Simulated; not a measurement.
# The crystal structure of Ge

Ge in the tetragonal space group I4₁/amd; a = 5.065 Å and c = 2.755 Å. The picture shows the structure after relaxing cell and atoms with PBEsol with D3(BJ) dispersion.

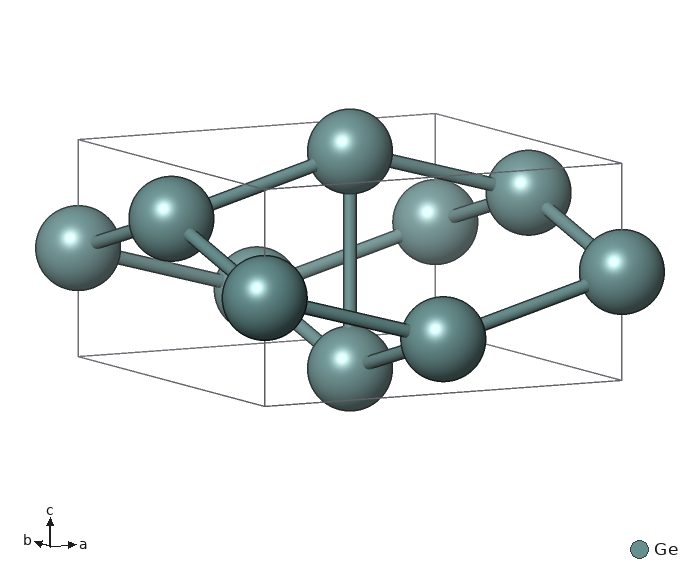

Thin lines mark the conventional cell.

Around each Ge lie six Ge, four at 2.62 Å and two at 2.75 Å. The bonds link all atoms into one three-dimensional net.

With 4 formula units in a cell of 70.7 Å³ the density is 6.83 g/cm³. Ge normally takes another structure (Fd3̄m).

The underlying crystal structure is not the ambient form of Ge, or its cell was measured under non-ambient conditions.

Cost of the run (cell relaxation, PBEsol+D3(BJ), Ge, 2 atoms, k-mesh 16×16×16, cutoff 420 eV): 6.6 s of wall time on 4 threads of AMD EPYC 7R43 (Zen 3), shared host.
